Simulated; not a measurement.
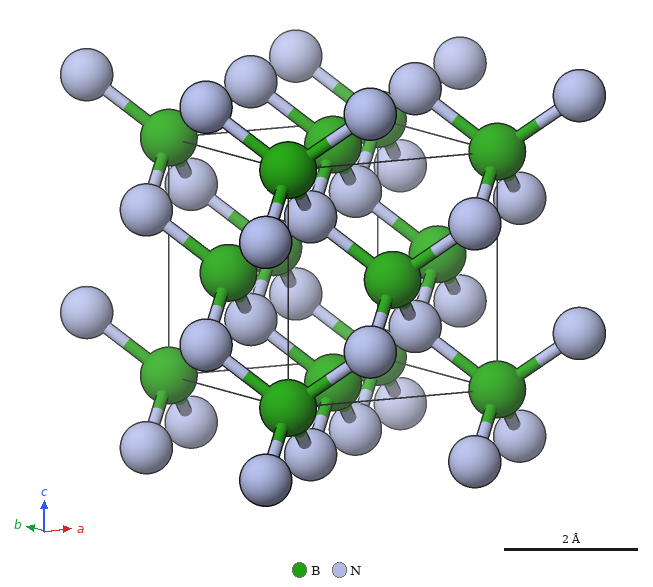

An orthographic ball-and-stick view of the structure, from a general direction. Lines trace the edges of the conventional unit cell. Some atoms of the next cells are drawn as well.

The composition is BN.

Question: To which structure type does it belong?

Answer: Zinc blende (sphalerite type).

Question: What does the coordination shell of B look like?

Answer: Each B has four N in a tetrahedral arrangement at about 1.6 Å.

Question: What lies around N?

Answer: Each N has four B in a tetrahedral arrangement at about 1.6 Å.

Question: Describe the connectivity.

Answer: The bonds build a three-dimensional framework.

The model was built from a structure as deposited in the Crystallography Open Database. The cell was then strained or its atoms displaced on purpose. The atoms were relaxed in a fixed cell with DFT, PBE, plane-wave PAW, scalar-relativistic, frozen cores.

At this level of theory the cell isn't at rest (stretched, at -4 GPa), so its distances can differ from those at equilibrium, the more so the softer the solid.

The run behind this (2 atoms in its input) needed 8.4 s on one thread of Intel Xeon at 2.5 GHz (Skylake/Cascade Lake), with a peak memory of 0.31 GiB. The command was `dft run input.yaml --threads 1 --pin off --max-ram 3072MiB --backend cpu --events-out ev --progress --plain --runs-dir out`. The host was shared with other jobs. The program was a development build.
